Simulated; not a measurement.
**Angle-resolved view of the (100) face of wurtzite CdS (8-atom slab)**

Aim: the bands that angle-resolved photoemission would see on the (100) face of wurtzite CdS (8-atom slab), and the vacuum level. Spin–orbit coupling is left out of the bands unless a step names it.

Main program and level: unnamed code; DFT, PBEsol, plane-wave PAW, scalar-relativistic; PAW set soft_1.

## (1) Set-up

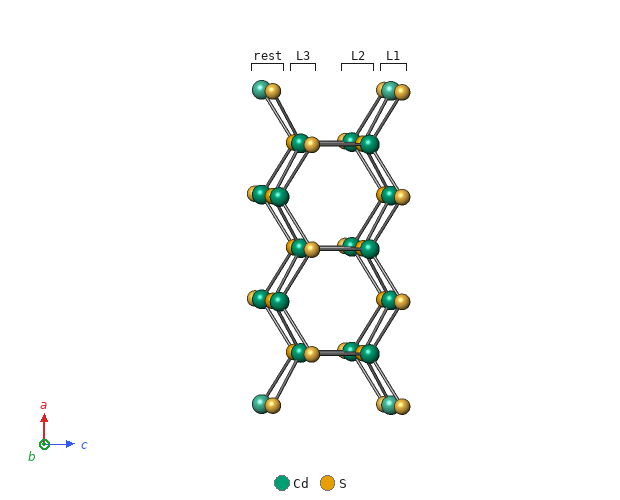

Start, viewed from the side, with the c axis across the page; cadmium teal, sulfur orange. 2×1×1 cells are drawn. Some periodic images of atoms are drawn too.

The cell holds 8 atoms: 4 Cd and 4 S. Its edges and angles: a = 4.150 Å, b = 6.737 Å, c = 17.792 Å, α = 90.0°, β = 90.0°, γ = 90.0°. It derives from CdS. How the cell was made: stoichiometric; both faces alike; atoms in the cell: 8. Regions: L1, 2 atoms (1 Cd and 1 S); L2, 2 atoms (1 Cd and 1 S); L3, 2 atoms (1 Cd and 1 S); rest, 2 atoms (1 Cd and 1 S). Vacuum lies along c.

## (2) Relaxation

Levels and vacuum steps follow bond lengths, so the atoms are relaxed first.

Input file input.yaml:

```yaml
crystal:
  lattice:
    - [4.15, 0.0, 0.0]
    - [0.0, 6.737, 0.0]
    - [0.0, 0.0, 17.7920072343]
  atoms:
    - { symbol: Cd, position: [0.5, 0.5, 0.634667415] }
    - { symbol: S, position: [0.5, 0.125, 0.634667415] }
    - { symbol: Cd, position: [1.0, 0.0, 0.567333707] }
    - { symbol: S, position: [1.0, 0.625, 0.567333707] }
    - { symbol: Cd, position: [1.0, 0.5, 0.432666293] }
    - { symbol: S, position: [1.0, 0.125, 0.432666293] }
    - { symbol: Cd, position: [0.5, 0.0, 0.365332585] }
    - { symbol: S, position: [0.5, 0.625, 0.365332585] }
kpoints:
  mp_grid: { grid: [6, 4, 1] }
scf:
  occupations: { method: fermi_dirac, width: 0.02 }
  n_extra_bands: 8
hamiltonian:
  xc: pbesol
  pseudopotentials: { kind: paw, paw: { folder: soft_1 }, xc_functional: pbe }
output:
  forces: true
  write_potential: true
  volumetric_format: []
relax:
  f_tol: 0.03
  max_steps: 45
```

Command:

```sh
> dft run input.yaml --threads 4 --pin off --max-ram 11264MiB --backend cpu --events-out ev --progress --plain --runs-dir out
```

Numbers of over 12 decimals in the logs are rounded to 6 here.

The program printed:

```text
scf.n_extra_bands = 8 over 52 filled bands (N_el = 104.0): the run solves 60 bands
Engine: dft, x86_64-unknown-linux-gnu
Pseudopotentials: kind: paw
Pseudopotential: Cd, paw, valence charge 20, recommended cutoff 420 eV (normal), soft_1/Cd.paw
Pseudopotential: S, paw, valence charge 6, recommended cutoff 420 eV (normal), soft_1/S.paw
Functional definition: PBEsol
  exchange = pbesol_x
  correlation = pbesol_c
Crystal: 8 atoms, lattice volume = 497.439 Å³
Basis set: ecut = 420 eV, 9669 PW (Γ), exchange–correlation on 60×96×240 points (8 copies of the dense FFT grid, shifted against one another)
Bands: 60, of which v1, the nominal top of the filled ones, is band 52 counted from 1 (51 counted from 0)
Symmetry: 4 space group operations
Space group: Pmc21 (ITA 26), of the structure as read, at distance tolerance 7.9e-5 Å
k-points: 12 of 24 (time reversal used)
Non-local potential: Cd, projectors of the file, l = 0: 3, l = 1: 2, l = 2: 2, l = 3: 1
Non-local potential: S, projectors of the file, l = 0: 2, l = 1: 2, l = 2: 1
PAW form: soft (Blöchl's): semilocal exchange-correlation on the pseudo side does not see the compensation charge
PAW frozen core: Cd, regenerated for the run's functional, and the local potential with it (the file was generated under x = pbe(κ = 0.804, μ = 0.219515), c = pbe(β = 0.066725))
PAW frozen core: S, regenerated for the run's functional, and the local potential with it (the file was generated under x = pbe(κ = 0.804, μ = 0.219515), c = pbe(β = 0.066725))
PAW one-centre angular grid: Cd, 590 points (default); XC on 64 Gauss nodes
PAW one-centre angular grid: S, 110 points (default); XC on 64 Gauss nodes
Initial density: superposition of atomic densities (neutral atoms: chi_scale 0, normalization atom)
Initial wavefunctions: pseudopotential atomic-orbital guess
Functional: x = pbesol(κ = 0.804, μ = 0.123457), c = pbesol(β = 0.046)
SCF iter   1: F=—  HF=-36281.903212 eV  |F-HF|=—  |Δ(HF+E_count)|=         —  Δρ=2.73e-2  dr2=9.36e0  ethr=3.10e-3  ⟨swp⟩=9.7  Hψ=3421  notcnv=0
preconditioner: auto → Resta (q_TF=auto, 2.102 Å⁻¹)  ε∞=3.0  [insulator: Δε(μ)=1.932 eV  Ē_g=9.914 eV  σ=0.020 eV  W_gap=1.00  n_scr=88 (ndim 8)  ℏωp=14.1 eV  f_vac=0.559  D(μ)=0.00/eV (n_scr^D=0)  ε∞_Penn≈3.0  vacuum switching on, ρ_ref=7.1e-3 e/Å³]
SCF iter   2: F=—  HF=-36279.092782 eV  |F-HF|=—  |Δ(HF+E_count)|=    2.81e0  Δρ=1.07e-2  dr2=6.15e-1  ethr=3.10e-3  ⟨swp⟩=3.0  Hψ=1486  notcnv=0  defer=34
SCF iter   3: F=—  HF=-36278.939913 eV  |F-HF|=—  |Δ(HF+E_count)|=   1.53e-1  Δρ=4.51e-3  dr2=9.84e-2  ethr=5.92e-4  ⟨swp⟩=3.9  Hψ=1519  notcnv=0  defer=34
SCF iter   4: F=—  HF=-36278.934990 eV  |F-HF|=—  |Δ(HF+E_count)|=   4.92e-3  Δρ=1.45e-3  dr2=9.57e-3  ethr=9.47e-5  ⟨swp⟩=3.0  Hψ=1238  notcnv=0  defer=34
SCF iter   5: F=—  HF=-36278.935472 eV  |F-HF|=—  |Δ(HF+E_count)|=   4.82e-4  Δρ=2.79e-4  dr2=4.83e-4  ethr=9.20e-6  ⟨swp⟩=2.0  Hψ=1264  notcnv=0  defer=34
SCF iter   6: F=—  HF=-36278.936079 eV  |F-HF|=—  |Δ(HF+E_count)|=   6.07e-4  Δρ=1.13e-4  dr2=1.20e-4  ethr=4.64e-7  ⟨swp⟩=2.0  Hψ=1100  notcnv=0  defer=34
SCF iter   7: F=-36278.936086 eV  HF=-36278.936084 eV  |F-HF|=2.66e-6  |Δ(HF+E_count)|=   5.04e-6  Δρ=3.43e-5  dr2=9.58e-6  ethr=2.16e-8  ⟨swp⟩=10.8  Hψ=6682  notcnv=0
SCF 1 converged in 7 iterations: F = -36278.936086 eV  dr2 = 9.58e-6
  greatest PAW one-centre occupation: 1.000 electrons in one spin orbital (limit 2), on the Cd atom at site 4 (counted from 0), in its partial waves of l = 0
relax step   1: F+E_penalty+E_count = -36278.93608632 eV  Δ(F+E_penalty+E_count) = +0.000e0 eV  max|allowed force component| = 1.054e0 eV/Å  Δτ_max = 0.0000 Å  (7 SCF iters, dr2 threshold 2.25e-5 eV, accepted)
Initial density: handed on by an earlier stage of this run
Initial wavefunctions: those handed on with the density
iter 1 solved again at ethr=9.14e-5 eV; its pass at ethr=3.10e-3 eV (dr2=9.50e-2 eV) is discarded
SCF iter   1: F=—  HF=-36279.457967 eV  |F-HF|=—  |Δ(HF+E_count)|=         —  Δρ=3.21e-3  dr2=8.86e-2  ethr=9.14e-5  ⟨swp⟩=2.1  Hψ=2968  notcnv=0  defer=30
preconditioner: auto → Resta (q_TF=auto, 2.102 Å⁻¹)  ε∞=2.9  [insulator: Δε(μ)=1.222 eV  Ē_g=10.270 eV  σ=0.020 eV  W_gap=1.00  n_scr=88 (ndim 8)  ℏωp=14.1 eV  f_vac=0.579  D(μ)=0.00/eV (n_scr^D=0)  ε∞_Penn≈2.9  vacuum switching on, ρ_ref=7.6e-3 e/Å³]
SCF iter   2: F=—  HF=-36279.448223 eV  |F-HF|=—  |Δ(HF+E_count)|=   9.74e-3  Δρ=1.76e-3  dr2=1.68e-2  ethr=8.52e-5  ⟨swp⟩=3.0  Hψ=981  notcnv=0  defer=30
SCF iter   3: F=—  HF=-36279.448476 eV  |F-HF|=—  |Δ(HF+E_count)|=   2.53e-4  Δρ=4.08e-4  dr2=1.31e-3  ethr=1.62e-5  ⟨swp⟩=2.1  Hψ=1134  notcnv=0  defer=30
SCF iter   4: F=—  HF=-36279.448829 eV  |F-HF|=—  |Δ(HF+E_count)|=   3.53e-4  Δρ=1.09e-4  dr2=9.45e-5  ethr=1.26e-6  ⟨swp⟩=2.0  Hψ=1126  notcnv=0  defer=31
SCF iter   5: F=-36279.448866 eV  HF=-36279.448880 eV  |F-HF|=1.31e-5  |Δ(HF+E_count)|=   5.02e-5  Δρ=5.71e-5  dr2=2.93e-5  ethr=6.67e-8  ⟨swp⟩=12.6  Hψ=7092  notcnv=0
SCF 2 converged in 5 iterations: F = -36279.448866 eV  dr2 = 2.93e-5
  greatest PAW one-centre occupation: 1.000 electrons in one spin orbital (limit 2), on the Cd atom at site 6 (counted from 0), in its partial waves of l = 0
relax step   2: F+E_penalty+E_count = -36279.44886646 eV  Δ(F+E_penalty+E_count) = -5.128e-1 eV  max|allowed force component| = 6.683e-1 eV/Å  Δτ_max = 0.1948 Å  (5 SCF iters, dr2 threshold 6.94e-5 eV, accepted)
SCF iter   1: F=—  HF=-36279.705732 eV  |F-HF|=—  |Δ(HF+E_count)|=         —  Δρ=2.82e-3  dr2=5.91e-2  ethr=7.68e-4  ⟨swp⟩=6.1  Hψ=2107  notcnv=0  defer=14
preconditioner: auto → Resta (q_TF=auto, 2.102 Å⁻¹)  ε∞=2.9  [insulator: Δε(μ)=1.443 eV  Ē_g=10.359 eV  σ=0.020 eV  W_gap=1.00  n_scr=88 (ndim 8)  ℏωp=14.1 eV  f_vac=0.587  D(μ)=0.00/eV (n_scr^D=0)  ε∞_Penn≈2.9  vacuum switching on, ρ_ref=7.8e-3 e/Å³]
SCF iter   2: F=—  HF=-36279.702888 eV  |F-HF|=—  |Δ(HF+E_count)|=   2.84e-3  Δρ=1.56e-3  dr2=1.30e-2  ethr=5.69e-5  ⟨swp⟩=3.0  Hψ=1325  notcnv=0  defer=28
SCF iter   3: F=—  HF=-36279.704226 eV  |F-HF|=—  |Δ(HF+E_count)|=   1.34e-3  Δρ=3.77e-4  dr2=1.30e-3  ethr=1.25e-5  ⟨swp⟩=2.2  Hψ=1171  notcnv=0  defer=28
SCF iter   4: F=—  HF=-36279.704489 eV  |F-HF|=—  |Δ(HF+E_count)|=   2.63e-4  Δρ=1.20e-4  dr2=1.50e-4  ethr=1.25e-6  ⟨swp⟩=2.0  Hψ=1121  notcnv=0  defer=28
SCF iter   5: F=-36279.704526 eV  HF=-36279.704522 eV  |F-HF|=3.69e-6  |Δ(HF+E_count)|=   3.31e-5  Δρ=5.75e-5  dr2=2.26e-5  ethr=2.68e-8  ⟨swp⟩=10.8  Hψ=6644  notcnv=0
SCF 3 converged in 5 iterations: F = -36279.704526 eV  dr2 = 2.26e-5
relax step   3: F+E_penalty+E_count = -36279.70452613 eV  Δ(F+E_penalty+E_count) = -2.557e-1 eV  max|allowed force component| = 3.790e-1 eV/Å  Δτ_max = 0.1949 Å  (5 SCF iters, dr2 threshold 2.79e-5 eV, accepted)
SCF iter   1: F=—  HF=-36279.820934 eV  |F-HF|=—  |Δ(HF+E_count)|=         —  Δρ=2.96e-3  dr2=5.42e-2  ethr=6.25e-4  ⟨swp⟩=7.1  Hψ=2133  notcnv=0  defer=23
preconditioner: auto → Resta (q_TF=auto, 2.102 Å⁻¹)  ε∞=2.8  [insulator: Δε(μ)=1.555 eV  Ē_g=10.405 eV  σ=0.020 eV  W_gap=1.00  n_scr=88 (ndim 8)  ℏωp=14.1 eV  f_vac=0.593  D(μ)=0.00/eV (n_scr^D=0)  ε∞_Penn≈2.8  vacuum switching on, ρ_ref=7.9e-3 e/Å³]
SCF iter   2: F=—  HF=-36279.818129 eV  |F-HF|=—  |Δ(HF+E_count)|=   2.80e-3  Δρ=1.61e-3  dr2=1.34e-2  ethr=5.21e-5  ⟨swp⟩=2.9  Hψ=1300  notcnv=0  defer=30
SCF iter   3: F=—  HF=-36279.819644 eV  |F-HF|=—  |Δ(HF+E_count)|=   1.51e-3  Δρ=3.04e-4  dr2=9.58e-4  ethr=1.29e-5  ⟨swp⟩=2.3  Hψ=1174  notcnv=0  defer=30
SCF iter   4: F=—  HF=-36279.819847 eV  |F-HF|=—  |Δ(HF+E_count)|=   2.03e-4  Δρ=9.23e-5  dr2=5.07e-5  ethr=9.21e-7  ⟨swp⟩=2.0  Hψ=1097  notcnv=0  defer=30
SCF iter   5: F=-36279.819900 eV  HF=-36279.819897 eV  |F-HF|=2.77e-6  |Δ(HF+E_count)|=   4.99e-5  Δρ=3.02e-5  dr2=5.51e-6  ethr=4.44e-8  ⟨swp⟩=12.2  Hψ=7065  notcnv=0
SCF 4 converged in 5 iterations: F = -36279.819900 eV  dr2 = 5.51e-6
relax step   4: F+E_penalty+E_count = -36279.81990013 eV  Δ(F+E_penalty+E_count) = -1.154e-1 eV  max|allowed force component| = 1.026e-1 eV/Å  Δτ_max = 0.1984 Å  (5 SCF iters, dr2 threshold 4.62e-5 eV, accepted)
SCF iter   1: F=—  HF=-36279.848465 eV  |F-HF|=—  |Δ(HF+E_count)|=         —  Δρ=3.07e-3  dr2=5.62e-2  ethr=4.18e-4  ⟨swp⟩=6.0  Hψ=2124  notcnv=0  defer=26
preconditioner: auto → Resta (q_TF=auto, 2.102 Å⁻¹)  ε∞=2.8  [insulator: Δε(μ)=1.611 eV  Ē_g=10.392 eV  σ=0.020 eV  W_gap=1.00  n_scr=88 (ndim 8)  ℏωp=14.1 eV  f_vac=0.591  D(μ)=0.00/eV (n_scr^D=0)  ε∞_Penn≈2.8  vacuum switching on, ρ_ref=7.8e-3 e/Å³]
SCF iter   2: F=—  HF=-36279.837571 eV  |F-HF|=—  |Δ(HF+E_count)|=   1.09e-2  Δρ=1.69e-3  dr2=1.21e-2  ethr=5.40e-5  ⟨swp⟩=3.1  Hψ=1133  notcnv=0  defer=32
SCF iter   3: F=—  HF=-36279.836638 eV  |F-HF|=—  |Δ(HF+E_count)|=   9.33e-4  Δρ=3.85e-4  dr2=1.29e-3  ethr=1.16e-5  ⟨swp⟩=2.1  Hψ=1113  notcnv=0  defer=32
SCF iter   4: F=—  HF=-36279.836574 eV  |F-HF|=—  |Δ(HF+E_count)|=   6.33e-5  Δρ=1.24e-4  dr2=1.57e-4  ethr=1.24e-6  ⟨swp⟩=2.0  Hψ=1007  notcnv=0  defer=32
SCF iter   5: F=—  HF=-36279.836584 eV  |F-HF|=—  |Δ(HF+E_count)|=   9.66e-6  Δρ=4.17e-5  dr2=8.30e-6  ethr=1.51e-7  ⟨swp⟩=2.0  Hψ=944  notcnv=0  defer=32
SCF iter   6: F=—  HF=-36279.836638 eV  |F-HF|=—  |Δ(HF+E_count)|=   5.41e-5  Δρ=1.24e-5  dr2=1.14e-6  ethr=7.98e-9  ⟨swp⟩=2.3  Hψ=1155  notcnv=0  defer=32
SCF iter   7: F=-36279.836639 eV  HF=-36279.836639 eV  |F-HF|=1.71e-8  |Δ(HF+E_count)|=   6.17e-7  Δρ=3.66e-6  dr2=6.61e-8  ethr=9.62e-11  ⟨swp⟩=8.9  Hψ=5656  notcnv=0
SCF 5 converged in 7 iterations: F = -36279.836639 eV  dr2 = 6.61e-8
relax step   5: F+E_penalty+E_count = -36279.83663865 eV  Δ(F+E_penalty+E_count) = -1.674e-2 eV  max|allowed force component| = 1.756e-1 eV/Å  Δτ_max = 0.1213 Å  (7 SCF iters, accepted)
SCF iter   1: F=—  HF=-36279.852943 eV  |F-HF|=—  |Δ(HF+E_count)|=         —  Δρ=9.70e-4  dr2=7.31e-3  ethr=4.83e-5  ⟨swp⟩=5.2  Hψ=1722  notcnv=0  defer=32
preconditioner: auto → Resta (q_TF=auto, 2.102 Å⁻¹)  ε∞=2.8  [insulator: Δε(μ)=1.606 eV  Ē_g=10.419 eV  σ=0.020 eV  W_gap=1.00  n_scr=88 (ndim 8)  ℏωp=14.1 eV  f_vac=0.591  D(μ)=0.00/eV (n_scr^D=0)  ε∞_Penn≈2.8  vacuum switching on, ρ_ref=7.9e-3 e/Å³]
SCF iter   2: F=—  HF=-36279.851292 eV  |F-HF|=—  |Δ(HF+E_count)|=   1.65e-3  Δρ=5.45e-4  dr2=1.30e-3  ethr=7.03e-6  ⟨swp⟩=2.2  Hψ=1160  notcnv=0  defer=32
SCF iter   3: F=—  HF=-36279.851202 eV  |F-HF|=—  |Δ(HF+E_count)|=   8.99e-5  Δρ=1.54e-4  dr2=2.14e-4  ethr=1.25e-6  ⟨swp⟩=2.0  Hψ=1072  notcnv=0  defer=32
SCF iter   4: F=—  HF=-36279.851188 eV  |F-HF|=—  |Δ(HF+E_count)|=   1.38e-5  Δρ=4.46e-5  dr2=1.54e-5  ethr=2.06e-7  ⟨swp⟩=2.1  Hψ=840  notcnv=0  defer=32
SCF iter   5: F=-36279.851194 eV  HF=-36279.851193 eV  |F-HF|=1.05e-6  |Δ(HF+E_count)|=   5.43e-6  Δρ=1.55e-5  dr2=1.19e-6  ethr=2.17e-9  ⟨swp⟩=12.0  Hψ=6703  notcnv=0
SCF 6 converged in 5 iterations: F = -36279.851194 eV  dr2 = 1.19e-6
  Residual-converged pass: ⟨swp⟩=1.0  Hψ=768  notcnv=0  max |occ|·‖R‖ = 7.0e-9 eV (tolerance 1.0e-8 eV)  dr2=1.19e-6  dr2_onsite=3.48e-8  max |Δocc| = 4.4e-30
relax step   6: F+E_penalty+E_count = -36279.85119444 eV  Δ(F+E_penalty+E_count) = -1.456e-2 eV  max|allowed force component| = 2.760e-2 eV/Å  Δτ_max = 0.0343 Å  (5 SCF iters, dr2 threshold 2.26e-6 eV, accepted)
iter 1 solved again at ethr=1.14e-9 eV; its pass at ethr=3.10e-3 eV (dr2=1.18e-6 eV) is discarded
SCF iter   1: F=—  HF=-36279.851199 eV  |F-HF|=—  |Δ(HF+E_count)|=         —  Δρ=1.55e-5  dr2=1.18e-6  ethr=1.14e-9  ⟨swp⟩=1.0  Hψ=1776  notcnv=0  defer=32
preconditioner: auto → Resta (q_TF=auto, 2.102 Å⁻¹)  ε∞=2.8  [insulator: Δε(μ)=1.593 eV  Ē_g=10.417 eV  σ=0.020 eV  W_gap=1.00  n_scr=88 (ndim 8)  ℏωp=14.1 eV  f_vac=0.591  D(μ)=0.00/eV (n_scr^D=0)  ε∞_Penn≈2.8  vacuum switching on, ρ_ref=7.9e-3 e/Å³]
SCF iter   2: F=—  HF=-36279.851194 eV  |F-HF|=—  |Δ(HF+E_count)|=   4.86e-6  Δρ=8.82e-6  dr2=3.99e-7  ethr=1.14e-9  ⟨swp⟩=2.1  Hψ=835  notcnv=0  defer=32
SCF iter   3: F=-36279.851195 eV  HF=-36279.851195 eV  |F-HF|=6.02e-9  |Δ(HF+E_count)|=   5.78e-7  Δρ=2.60e-6  dr2=5.35e-8  ethr=9.62e-11  ⟨swp⟩=8.1  Hψ=5384  notcnv=0
SCF 7 converged in 3 iterations: F = -36279.851195 eV  dr2 = 5.35e-8
relax step   7: F+E_penalty+E_count = -36279.85119470 eV  Δ(F+E_penalty+E_count) = -2.640e-7 eV  max|allowed force component| = 2.762e-2 eV/Å  Δτ_max = 0.0000 Å  (3 SCF iters, accepted)
NSCF: frozen V_eff on 12 k-points
the band table was solved once a step of the walk had ended and its energy, with any forces and stress, was formed, with the checks that follow a solve (3721 applications of the Hamiltonian). They found nothing against the state; the energy, forces and stress were not computed again (output.eigenvalues in the input reference)
WARN: The output density's exchange-correlation potential varies sharply where the density is thin. Do not read a vacuum level from v_tot or v_xc, or from such a field of the output density. On a cell that repeats whose density bears no net charge and no dipole along the vacuum's axis use v_es (v_loc + v_h of the components); under efield.dipole_correction with no amplitude use v_es + v_field, which holds any externa [...]
SCF converged after 3 iterations
Free energy (F): -36279.851195 eV
Harris-Foulkes:  -36279.851195 eV  (|F-HF|=6.02e-9)
Internal energy: -36279.851195 eV  (E = F + TS)
E sigma→0 (E₀):  -36279.851195 eV
Fermi energy:    -0.032695 eV
--- Per-component energies (eV) ---
  E_band       = -2832.574329
  E_kinetic    = 2180.989222
  E_local      = -61287.821500  (includes V_loc(G=0)·N_el)
  E_nonlocal   = 630.488247
  E_hartree    = 29508.332977
  E_xc         = -971.754507
  E_vxc        = -1109.846867  (∫ρ·V_xc dr)
  E_paw        = -18486.513136  (= ΣΔE_a)
  E_vpaw       = -2263.096273  (= ΣTr[D̂ρ^β])
  E_aug_tail   = 0.001274  (compensation charges beyond the density's cutoff)
  E_ewald      = 12144.810588
  E_core_change = 1.615641  (= ΣΔE_core)
  E_smearing   = -0.000000  (= −TS)
  E_closure    = -0.000000  (closes the sum)
  Σ components = -36279.851195   (vs F -36279.851195, Δ=0.00e0)
--- Forces (eV/Å), atoms counted from 1 ---
  atom   1  Cd     0.00000000    -0.02403760    -0.00757131
  atom   2  S      0.00000000     0.02485119    -0.02761912
  atom   3  Cd     0.00000000    -0.02690272     0.01651118
  atom   4  S      0.00000000     0.02609994    -0.00074500
  atom   5  Cd     0.00000000    -0.02690272    -0.01651118
  atom   6  S      0.00000000     0.02609994     0.00074500
  atom   7  Cd     0.00000000    -0.02403760     0.00757131
  atom   8  S      0.00000000     0.02485119     0.02761912
  max |Σ_I F_I| component: 2.16e-5 eV/Å
--- Band table (eV; the first three rows and the last of 12) ---
  k-point 0: bands = [... 48 lower, -1.4607, -1.2152, -1.1724, -0.8293, 0.7639, 1.8860, 2.6290, 2.7547, ... 4 higher]
  k-point 1: bands = [... 48 lower, -1.3714, -1.3610, -1.1991, -0.9867, 1.2865, 1.8944, 2.5985, 2.6928, ... 4 higher]
  k-point 2: bands = [... 48 lower, -1.3192, -1.3192, -1.3126, -1.3126, 1.9460, 1.9460, 2.4688, 2.4688, ... 4 higher]
  k-point 11: bands = [... 48 lower, -2.1995, -2.1995, -1.8789, -1.8789, 2.6015, 2.6015, 3.0611, 3.0611, ... 4 higher]
--- Relaxed structure (7 steps of the walk, 7 accepted, 0 SCFs on fresh bases) ---
  F+E_penalty+E_count = -36279.85119470 eV   max|allowed force component| = 2.762e-2 eV/Å
  atoms:
    - { symbol: Cd, position: [0.5, 0.461859, 0.597813] }
    - { symbol: S, position: [0.5, 0.126307, 0.645471] }
    - { symbol: Cd, position: [1.0, 0.021713, 0.578734] }
    - { symbol: S, position: [1.0, 0.640121, 0.560884] }
    - { symbol: Cd, position: [1.0, 0.521713, 0.421266] }
    - { symbol: S, position: [1.0, 0.140121, 0.439116] }
    - { symbol: Cd, position: [0.5, -0.038141, 0.402187] }
    - { symbol: S, position: [0.5, 0.626307, 0.354529] }
```

It took 87 s on 4 threads of Intel Xeon at 2.50GHz (Skylake/Cascade Lake), shared host; peak memory 1 GiB.

Relaxation path:

```csv
step,energy less that of the first step (eV),largest force component (eV/Å)
1,0.0000,1.0539
2,-0.5128,0.6683
3,-0.7684,0.3790
4,-0.8838,0.1026
5,-0.9006,0.1756
6,-0.9151,0.0276
7,-0.9151,0.0276
```

The run keeps the 4 symmetry operations that it works with, so distortions that break them were not tested.

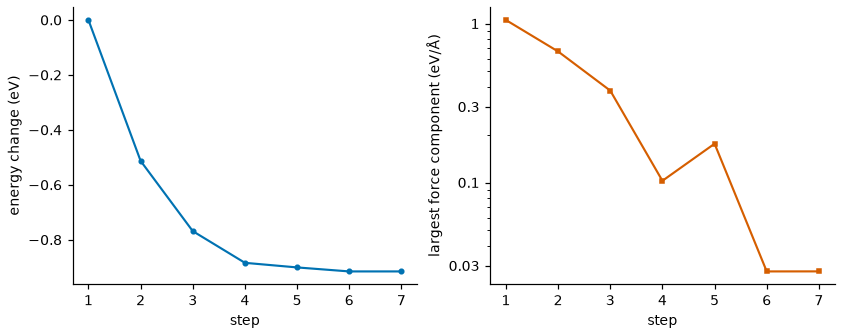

Energy and largest force along the relaxation.

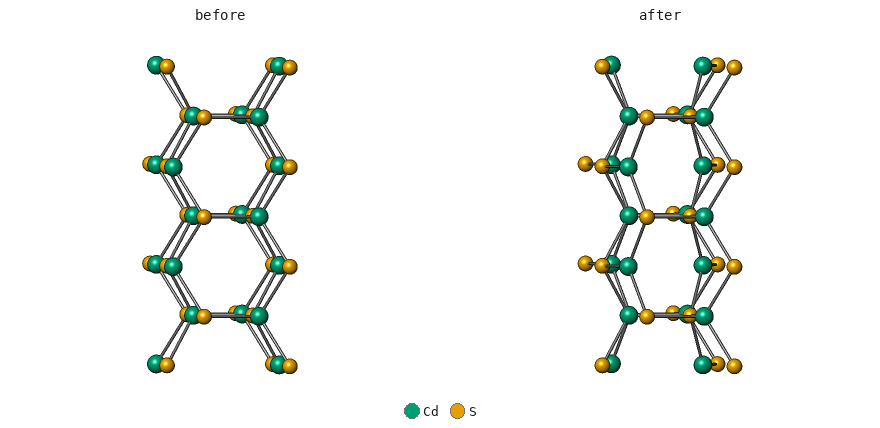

The structure before and after the relaxation, drawn at the same scale.

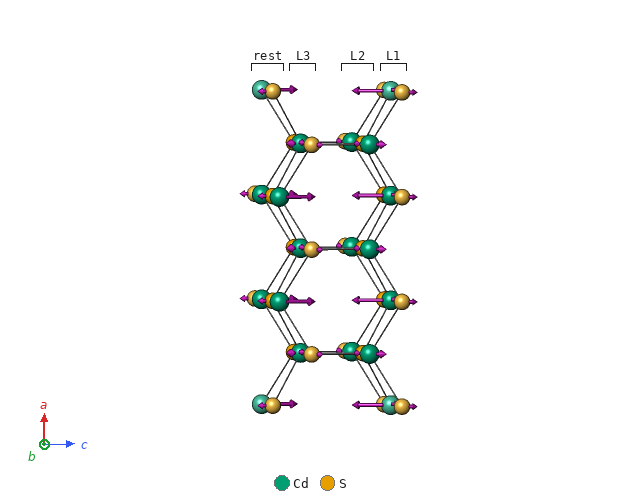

Displacements in the relaxation, exaggerated; the longest in the cell stands for 0.70 Å. 2×1×1 cells are drawn. Some periodic images of atoms are drawn too.

The atoms that moved most (Å):

```csv
atom,dx,dy,dz,length
Cd1,0.000,-0.257,-0.656,0.704
Cd7,0.000,-0.257,0.656,0.704
Cd3,0.000,0.146,0.203,0.250
Cd5,0.000,0.146,-0.203,0.250
S8,0.000,0.009,-0.192,0.192
S2,0.000,0.009,0.192,0.192
S6,0.000,0.102,0.115,0.153
S4,0.000,0.102,-0.115,0.153
```

Numbers from this step:

* free energy: -36279.8512 eV
* Fermi energy: -0.03270 eV
* symmetry operations: 4
* gap on the k-mesh: 1.593 eV
* ionisation potential, upper face: 5.948 eV
* upper vacuum level less the lowest empty level (Kohn–Sham affinity): 4.355 eV
* ionisation potential, lower face: 5.948 eV

The relaxation ends 114 meV an atom lower, with a largest force component of 0.028 eV/Å.

(Part 1 of 3 ends here.)

[Logs are printed without paths, hosts, clocks, repeated set-up lines and the standing remarks that a program may print on its own settings, such as how far it seeks lower states.]

[Hosts, paths, dates, database ids (printed as entryN), source tags and the programs' standing remarks are cut or masked in the printed files.]

[Maps of the electrostatic potential energy from the program leave out the sawtooth potential of an applied field or a dipole correction, so their vacuum need not be flat; work functions include it.]
